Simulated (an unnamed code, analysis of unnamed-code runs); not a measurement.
# MgB2C2 (Pnnm), nudged elastic band: V_Mg hop (2.8 Å) (q = −2), part 4 of 4

Wanted: path and barrier of a jump of Mg in MgB2C2 (Pnnm) at charge −2. The case: V_Mg hop (2.8 Å), in a cell of 60 host atoms with 1 Mg taken out.

unnamed code; plane-wave PAW DFT, PBEsol; nudged elastic band between two relaxed defect structures at fixed charge in a uniform background.

So far: The structure; Relaxation of the start point, charge −2; Relaxation of the end point, charge −2; Nudged elastic band, charge −2.

### 4. Nudged elastic band, charge −2 (continued)

The path, image by image:

| image | path (Å) | energy (eV) | Mg24: x, y, z (Å) |
| --- | --- | --- | --- |
| 0 | 0.000 | 0.0000 | -0.003, 7.170, 2.925 |
| 1 | 0.437 | 0.2783 | -0.002, 7.170, 3.298 |
| 2 | 0.875 | 0.8233 | -0.002, 7.170, 3.719 |
| 3 | 1.312 | 1.0930 | -0.002, 7.170, 4.153 |
| 4 | 1.749 | 0.8240 | -0.002, 7.170, 4.587 |
| 5 | 2.186 | 0.2796 | -0.002, 7.171, 5.008 |
| 6 | 2.623 | -0.0001 | -0.002, 7.171, 5.381 |

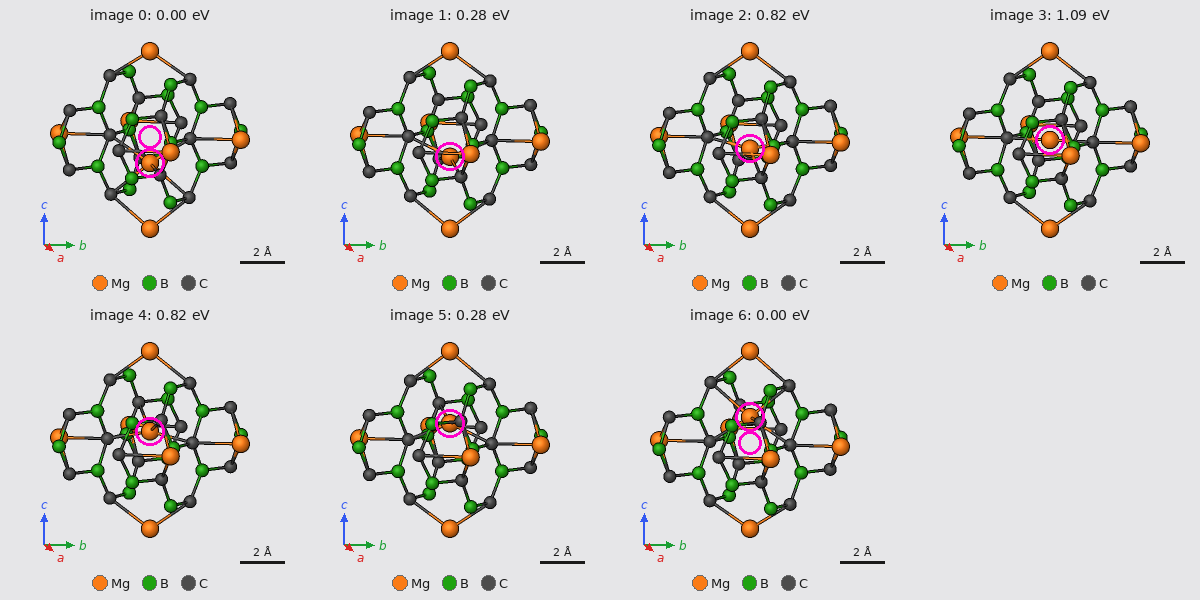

Images along the path; Mg24 is ringed. A ring with no atom in it marks the middle of the ideal hop.

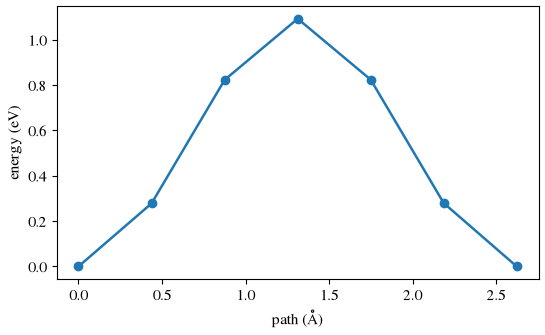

Energy along the path.

Numbers from this step:

* free energy: -30607.1168 eV
* barrier forward: 1.093 eV
* barrier backward: 1.093 eV
* end less start: -1.11e-4 eV
* hop length: 2.455 Å

Track of the atom that was set to move:

| image | x (Å) | y (Å) | z (Å) | nearest neighbour | distance (Å) |
| --- | --- | --- | --- | --- | --- |
| 0 | -0.003 | 7.17 | 2.925 | C | 2.269 |
| 1 | -0.002 | 7.17 | 3.298 | C | 2.17 |
| 2 | -0.002 | 7.17 | 3.719 | C | 2.087 |
| 3 | -0.002 | 7.17 | 4.153 | C | 2.059 |
| 4 | -0.002 | 7.17 | 4.587 | C | 2.087 |
| 5 | -0.002 | 7.171 | 5.008 | C | 2.17 |
| 6 | -0.002 | 7.171 | 5.381 | C | 2.27 |

The band met its tolerance of 0.05 eV/Å after 5 iterations, with image 3 on top (the start counts as 0). Mg24, which moves farthest between the ends, has 6 C at 2.27 to 2.41 Å and 6 B at 2.37 to 2.51 Å nearest at the start and 2 C at 2.06 Å and 2 B at 2.18 Å at the top.

### 5. Single point at the start point, PBEsol, denser k-mesh

Three single points on a mesh of more k-points (start, top, end) test the sampling. The start is shown; top and end are run alike.

This step: plane-wave PAW DFT, PBEsol; single point of a defect supercell on a structure of the PBEsol path.

File qm2.start.mesh/input.yaml:

```yaml
crystal:
  lattice:
    - [4.61704896, 7.1710112, 0.0]
    - [-4.61704896, 7.1710112, 0.0]
    - [0.0, 0.0, 8.29768847]
  atoms:
    - { symbol: Mg, position: [-0.00023853, 0.50015222, 0.16725397] }
    - { symbol: Mg, position: [0.49980098, 0.00014997, 0.16727101] }
[... 21 atom lines left out ...]
    - { symbol: Mg, position: [0.49958091, 0.50024363, 0.35255429] }
    - { symbol: B, position: [0.30188902, 0.4300537, 0.5036555] }
[... 2 atom lines left out ...]
    - { symbol: B, position: [0.69750951, 0.57010707, 0.50367937] }
    - { symbol: B, position: [0.43350271, 0.80247163, 0.33472367] }
[... 2 atom lines left out ...]
    - { symbol: B, position: [0.56606433, 0.1978602, 0.334715] }
[... 1 atom line left out ...]
    - { symbol: C, position: [0.51234406, 0.71850142, 0.50043028] }
    - { symbol: C, position: [0.48716092, 0.28180679, 0.5004189] }
[... 1 atom line left out ...]
    - { symbol: C, position: [0.21434565, 0.50869366, 0.33440724] }
[... 2 atom lines left out ...]
    - { symbol: C, position: [0.78510485, 0.49155597, 0.33440931] }
[... 7 atom lines left out ...]
    - { symbol: B, position: [0.43372032, 0.79727837, 0.66726831] }
[... 2 atom lines left out ...]
    - { symbol: B, position: [0.56584492, 0.20308337, 0.66726255] }
[... 7 atom lines left out ...]
    - { symbol: C, position: [0.79000086, 0.49580972, 0.66727601] }
total_charge: -2
basis:
  ecutwfc: 420
  xc_grid: 2
hamiltonian:
  xc: pbesol
kpoints:
  mp_grid: { grid: [2, 2, 2], shift: [0.5, 0.5, 0.5] }
scf:
  occupations: { method: fixed }
  max_iter: 80
output:
  forces: true
  eigenvalues: true
checkpoint:
  write: "../qm2.start.mesh.run"
  compress: false
  write_wavefunctions: false
  write_every: 100000
```

Launch:

```sh
$ dft run input.yaml --threads 4 --pin off --max-ram 7536MiB --backend cpu --events-out ev --progress --plain --runs-dir out
```

Numbers of over 12 decimals in the logs are rounded to 6 here.

Output:

```text
[...]
Crystal: 59 atoms, lattice volume = 549.455 Å³
Basis set: ecut = 420 eV, 10723 PW (Γ), exchange–correlation on 120×120×120 points (8 copies of the dense FFT grid, shifted against one another)
Bands: 199, of which v1, the nominal top of the filled ones, is band 140 counted from 1 (139 counted from 0)
Symmetry: 1 space group operations
[...]
k-points: 4 of 8 (time reversal used)
[...]
SCF iter   1: F=—  HF=-30608.074951 eV  |F-HF|=—  |Δ(HF+E_count)|=         —  Δρ=1.55e-2  dr2=1.23e0  ethr=1.77e-3  ⟨swp⟩=5.0  Hψ=2880  notcnv=0  defer=220
[...]
SCF iter   8: F=-30607.552579 eV  HF=-30607.552579 eV  |F-HF|=3.85e-9  |Δ(HF+E_count)|=   6.97e-8  Δρ=3.07e-6  dr2=4.47e-8  ethr=3.57e-11  ⟨swp⟩=11.5  Hψ=3516  notcnv=0
SCF 1 converged in 8 iterations: F = -30607.552579 eV  dr2 = 4.47e-8
[...]
SCF converged after 8 iterations
Free energy (F): -30607.552579 eV
[...]
Internal energy: -30607.552579 eV  (E = F + TS)
E sigma→0 (E₀):  -30607.552579 eV
Fermi energy:    7.611588 eV
[...]
--- Forces (eV/Å), atoms counted from 1 ---
  atom   1  Mg    -0.00125593    -0.00232749     0.00101057
  atom   2  Mg     0.00097746     0.00075112    -0.00070618
  [... 21 atoms left out ...]
  atom  24  Mg     0.00237348     0.00129725     0.01956323
  atom  25  B      0.35373362    -0.14674657     0.00280086
  [... 2 atoms left out ...]
  atom  28  B     -0.35120245     0.15390036     0.00157989
  atom  29  B     -0.35593257    -0.07139872     0.04496060
  [... 2 atoms left out ...]
  atom  32  B      0.35439958     0.07026077     0.04780550
  [... 1 atom left out ...]
  atom  34  C      0.31154986     0.19629646    -0.03114996
  atom  35  C     -0.31329148    -0.19786521    -0.03032712
  [... 4 atoms left out ...]
  atom  40  C      0.27654675    -0.10427218     0.00776252
  [... 7 atoms left out ...]
  atom  48  B     -0.41770373    -0.07582694     0.00351334
  [... 2 atoms left out ...]
  atom  51  B      0.41929306     0.06775176     0.00257539
  [... 8 atoms left out ...]
  max |Σ_I F_I| component: 2.79e-6 eV/Å
--- Band table (eV) ---
[...]
[... further k-points left out ...]
```

It took 10 s on 4 threads of Intel Xeon Platinum 8488C (Sapphire Rapids), shared host; peak memory 2.2 GiB; 36 s of CPU time.

This step gave:

| Property | Result |
| --- | --- |
| free energy | -30607.5526 eV |

### 6. Barrier from single points, PBEsol, denser k-mesh

Analysis of the runs above: barrier from PBEsol single points on the PBEsol path.

It gives:

```
barrier forward  : 0.9723 eV
barrier backward : 0.9737 eV
end less start   : -0.001393 eV
```

This gives 0.972 eV against the band's 1.093 eV (backward 0.974 against 1.093 eV), so the sampling matters here.

### 7. Results

```
barrier forward                                   : 1.09 eV
barrier backward                                  : 1.09 eV
end less start                                    : 0.00 eV
hop length                                        : 2.46 Å
band iterations, as the log counts them           : 5
barrier from single points, PBEsol, denser k-mesh : 0.97 eV
```

**Reading.** The top of the band lies 1.09 eV above the start and 1.09 eV above the end, which are alike in energy and neighbours. On the mesh of more k-points the top lies 0.97 eV above the start and 0.97 eV above the end, so the band's own sampling is not converged. At the top Mg24 stands 2.06 Å from its nearest C, 0.21 Å closer than at the start. The order of the top as a saddle was not checked for all atoms, so a bent path could be lower. No image-charge correction is applied; it largely cancels along a path if the charge stays localised alike. Keep in mind: sampling at the zone centre alone can move energies of charged and open-shell states by tenths of an eV or more in cells of this size; periodic copies of the defect are only 8.3 Å apart.

[Logs are printed without paths, hosts, clocks, repeated set-up lines and the standing remarks that a program may print on its own settings, such as how far it seeks lower states.]

[Hosts, paths, dates, database ids (printed as entryN), source tags and the programs' standing remarks are cut or masked in the printed files.]
